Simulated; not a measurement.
# C3H6N2: trial inputs and their diagnosis

3 inputs were typed for C3H6N2. Each is run as it stands; the log then has to tell whether the result can be used.

Computed with an electronic-structure code, Gaussian basis. Level: the settings change from run to run.

**1. The geometry**

The geometry comes from an earlier relaxation with PBE0-D4 in a triple-zeta def2 set; it is a stationary point, not always the lowest conformer.

11 atoms, charge 0, spin multiplicity 1.

Atoms are counted from 1 here; the program's logs count them from 0.

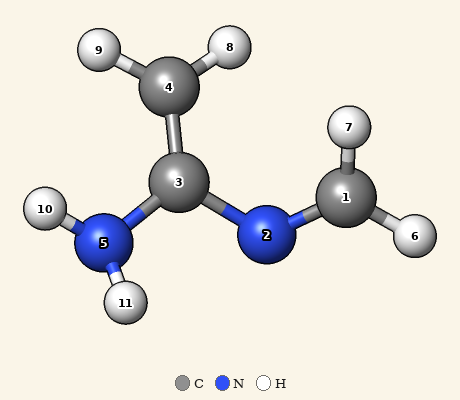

The structure; carbon grey, nitrogen blue, hydrogen white; atoms are numbered from 1 in the order of the file.

As a file:

```
atom    x (Å)    y (Å)    z (Å)
  C1  -1.4412   0.9576   0.6555
  N2  -0.7075   0.8409  -0.3641
  C3   0.3042  -0.1307  -0.3565
  C4   0.0887  -1.4033   0.0093
  N5   1.4843   0.3558  -0.8821
  H6  -2.2582   1.6774   0.6360
  H7  -1.2962   0.3617   1.5636
  H8  -0.9007  -1.7292   0.2929
  H9   0.8703  -2.1483  -0.0640
 H10   2.3068  -0.1878  -0.6846
 H11   1.6149   1.3490  -0.7852
```

**2. Attempt 1**

in.yaml

```yaml
crystal:
  periodic: [false, false, false]
  atoms:
    - {symbol: C, position_ang: [-0.867251, 0.679883, 0.446120]}
    - {symbol: N, position_ang: [-0.466301, 0.505005, -0.265864]}
    - {symbol: C, position_ang: [0.240954, -0.079266, -0.206152]}
    - {symbol: C, position_ang: [0.075175, -0.888344, 0.026869]}
    - {symbol: N, position_ang: [1.007854, 0.231155, -0.544464]}
    - {symbol: H, position_ang: [-1.331355, 1.006168, 0.462648]}
    - {symbol: H, position_ang: [-0.893852, 0.216547, 1.131285]}
    - {symbol: H, position_ang: [-0.561950, -1.008462, 0.203972]}
    - {symbol: H, position_ang: [0.546404, -1.509621, -0.047390]}
    - {symbol: H, position_ang: [1.620865, -0.148664, -0.467844]}
    - {symbol: H, position_ang: [0.968967, 0.804493, -0.463740]}
basis:
  gaussian: {orbitals: aug-cc-pVDZ, nuclear_model: gaussian, point_charges: [{charge: -1.00, position_ang: [6.007, -0.882, 0.286]}]}
hamiltonian: {xc: {name: PBEsol}, dispersion: d3bj}
```

Started as:

```sh
$ dft run in.yaml --threads 4 --pin off --events-out ev --progress --plain --max-ram 10444MiB
```

Output:

```text
Functional definition: PBEsol
  name "PBEsol"
  cite "Perdew et al., Phys. Rev. Lett. 100, 136406 (2008) doi:10.1103/PhysRevLett.100.136406"
  cite "Perdew, Burke & Ernzerhof, Phys. Rev. Lett. 77, 3865 (1996) doi:10.1103/PhysRevLett.77.3865"
  parent pbesol
  exchange = pbesol_x
  correlation = pbesol_c
1538 factors; their error is unknown
mean field evaluation 1: about -5976.9262 eV, gradient 1.7e2 eV
mean field evaluation 2: about -5385.3819 eV, gradient 4.6e2 eV
mean field evaluation 4: about -6031.3826 eV, gradient 3.1e1 eV
mean field evaluation 8: about -6032.9289 eV, gradient 1.5e-1 eV
mean field evaluation 16: about -6032.9112 eV, gradient 1.4e-4 eV
a density is far from that of the atoms, so the factors are made again for it
1736 factors; integrals over basis functions are off by at most 9.4e-5 eV
mean field -6032.91110087 eV, -221.7053937028 hartree, gradient 1.5e-5 eV, S^2 0.000000; 0 other end points of the search recorded, 0 dependent functions left out
reference -6032.91122163 eV, -221.7053981409 hartree; 19, 19 occupied and 150, 150 virtual orbitals, 1736 factors
Total energy: -6032.98461528 eV, -221.7080953077 hartree
```

It took 3.2 s on 4 threads of AMD EPYC 7B13, shared host; peak memory 0.52 GiB.

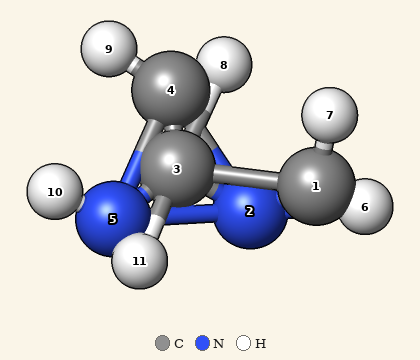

The geometry of this input.

**Diagnosis.** The run converged, but a converged run isn't a right one. The geometry is squeezed well below its size. The shortest distance is 0.57 Å (C1–H6), against 1.01 Å in the relaxed molecule. Its coordinates are also moved off the relaxed structure (shortest distance 0.57 Å, against 1.01 Å), and have to be restored too. Its energy is no property of the relaxed molecule. Cure: use the relaxed coordinates, and remove the point charge.

**3. Attempt 2**

in.yaml

```yaml
crystal:
  periodic: [false, false, false]
  atoms:
    - {symbol: C, position_ang: [-1.310017, 0.890711, 0.617704]}
    - {symbol: N, position_ang: [-0.538403, 0.879866, -0.328734]}
    - {symbol: C, position_ang: [0.419064, -0.115012, -0.321916]}
    - {symbol: C, position_ang: [-0.171540, -1.361672, 0.011891]}
    - {symbol: N, position_ang: [1.639036, 0.233574, -0.925540]}
    - {symbol: H, position_ang: [-2.084906, 1.651665, 0.731978]}
    - {symbol: H, position_ang: [-1.315662, 0.362562, 1.693621]}
    - {symbol: H, position_ang: [-0.982044, -1.911643, 0.108065]}
    - {symbol: H, position_ang: [0.749232, -2.223084, 0.073256]}
    - {symbol: H, position_ang: [2.177075, -0.032523, -0.696592]}
    - {symbol: H, position_ang: [1.615426, 1.314500, -0.834768]}
basis:
  gaussian: {orbitals: aug-cc-pVTZ}
total_charge: 1
magnetization: {spin_polarized: true, initial_magnetization: 1}
hamiltonian: {xc: {name: wB97}, pseudopotentials: {relativity: scalar}}
relax: {f_tol: 0.0001, max_steps: 1}
output: {forces: true}
```

Launched as before.

Output:

```text
Functional definition: wB97
  name "wB97"
  cite "Chai & Head-Gordon, J. Chem. Phys. 128, 084106 (2008) doi:10.1063/1.2834918"
  cite "Becke, J. Chem. Phys. 107, 8554 (1997) doi:10.1063/1.475007"
  parameter omega = 0.4/bohr
  parameter cx1 = 1.13116
  parameter cx2 = -2.74915
  parameter cx3 = 12.0900
  parameter cx4 = -5.71642
  parameter css1 = -2.55352
  parameter css2 = 11.8926
  parameter css3 = -26.9452
  parameter css4 = 17.0927
  parameter cos1 = 3.99051
  parameter cos2 = -17.0066
  parameter cos3 = 1.07292
  parameter cos4 = 8.88211
  # The coefficients of nought are those of the uniform gas.
  exchange = spin_sum(e_x_unif_sr(omega)*poly(b97_u_x, 1, cx1, cx2, cx3, cx4)) + exact_x_lr(omega)
  correlation = spin_sum(e_c_pw_same_spin*poly(b97_u_same, 1, css1, css2, css3, css4))
      + integral(e_c_pw_opposite_spin*poly(b97_u_opposite, 1, cos1, cos2, cos3, cos4))
1385 factors; their error is unknown
844 factors; integrals over basis functions are off by at most 1.4e-6 eV
mean field evaluation 1: about -6162.4720 eV, gradient 5.3e1 eV
mean field evaluation 2: about -6165.4949 eV, gradient 4.6e1 eV
mean field evaluation 4: about -6173.1994 eV, gradient 2.0e0 eV
mean field evaluation 8: about -6173.2336 eV, gradient 2.1e-1 eV
mean field evaluation 16: about -6173.1820 eV, gradient 3.5e-3 eV
mean field -6173.18198062 eV, -226.8602534548 hartree, gradient 8.3e-5 eV, S^2 0.759361; 0 other end points of the search recorded, 0 dependent functions left out
the calculation of the forces begins
reference -6173.18196789 eV, -226.8602529869 hartree; 19, 18 occupied and 349, 350 virtual orbitals, 1385 factors
relax step   1: F+E_penalty+E_count = -6173.18198062 eV  Δ(F+E_penalty+E_count) = +0.000e0 eV  max|allowed force component| = 5.663e1 eV/Å  Δτ_max = 0.0000 Å  (50 SCF iters, accepted)
Error: geometry relaxation did not converge after 1 steps: max|allowed force component| = 5.66e1 eV/Å (threshold 1.0e-4). Raise `relax.max_steps` over both its present limit and 1, loosen `relax.f_tol`, or start from a geometry closer to equilibrium. Where this run's directory can be resumed (`checkpoint.write`), a resume goes on for up to `relax.max_steps` more
```

Wall time 20 s (4 threads of AMD EPYC 7B13, shared host); peak memory 1.6 GiB.

**Diagnosis.** It stopped unconverged. The relaxation is allowed too few steps for its threshold. The start was also shaken off the relaxed geometry, so there is far to go. It also asks for charge 1 and multiplicity 2, another species or state than the molecule above. Fix: raise relax.max_steps, and set charge and spin to those of the species named.

**4. Attempt 3**

in.yaml

```yaml
crystal:
  periodic: [false, false, false]
  atoms:
    - {symbol: C, position_ang: [-3.167164, 2.337559, 1.599410]}
    - {symbol: N, position_ang: [-1.625091, 2.057434, -0.587284]}
    - {symbol: C, position_ang: [0.652735, -0.407194, -0.806621]}
    - {symbol: C, position_ang: [0.240843, -3.127194, 0.101023]}
    - {symbol: N, position_ang: [3.124397, 0.879252, -1.814808]}
    - {symbol: H, position_ang: [-4.948858, 3.560090, 1.163138]}
    - {symbol: H, position_ang: [-2.932182, 0.814334, 3.589775]}
    - {symbol: H, position_ang: [-2.059726, -3.723814, 0.758084]}
    - {symbol: H, position_ang: [2.105814, -4.745123, -0.114817]}
    - {symbol: H, position_ang: [5.167706, -0.624966, -1.203946]}
    - {symbol: H, position_ang: [3.566300, 3.158910, -1.820426]}
basis:
  gaussian: {orbitals: "6-31++G**"}
hamiltonian: {xc: {name: r2SCAN}, dispersion: d4, pseudopotentials: {relativity: scalar}}
```

Same command.

Output, cut to the lines that bear on the results:

```text
Functional definition: r2SCAN
  name "r2SCAN"
  cite "Furness, Kaplan, Ning, Perdew & Sun, J. Phys. Chem. Lett. 11, 8208 (2020) doi:10.1021/acs.jpclett.0c02405"
  cite "Furness, Kaplan, Ning, Perdew & Sun, J. Phys. Chem. Lett. 11, 9248 (2020) doi:10.1021/acs.jpclett.0c03077"
  parent r2scan
[...]
1346 factors; their error is unknown
[...]
mean field -6133.34111501 eV, -225.3961286486 hartree, gradient 2.8e-6 eV, S^2 0.000000; 10 other end points of the search recorded, 0 dependent functions left out
reference -6133.34116758 eV, -225.3961305806 hartree; 19, 19 occupied and 112, 112 virtual orbitals, 1346 factors
Total energy: -6133.37614103 eV, -225.3974158313 hartree
Relativity: scalar
```

Wall time 8.5 s (4 threads of AMD EPYC 7B13, shared host); peak memory 0.52 GiB.

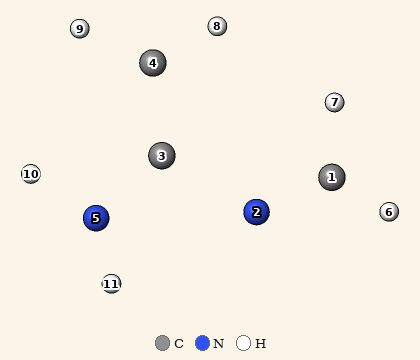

The geometry of this input.

Diagnosis: The run converged, but a converged run isn't a right one. The geometry is stretched to more than twice its size. The shortest distance is 2.20 Å (C1–H6), against 1.01 Å in the relaxed molecule. Its coordinates are also moved off the relaxed structure (shortest distance 2.20 Å, against 1.01 Å), and have to be restored too. Its energy is no property of the relaxed molecule. To mend it, use the relaxed coordinates.

**5. Summary**

```
attempt               level          ended                                                      cause   time
      1  PBEsol/aug-cc-pVDZ      converged               the geometry is squeezed well below its size  3.2 s
      2    wB97/aug-cc-pVTZ  not converged  the relaxation is allowed too few steps for its threshold   20 s
      3    r2SCAN/6-31++G**      converged      the geometry is stretched to more than twice its size  8.5 s
```

2 converged, 1 not converged. The dangerous case is the input that converges on a wrong geometry, charge, spin, basis or grid: often only a look at the input shows it.
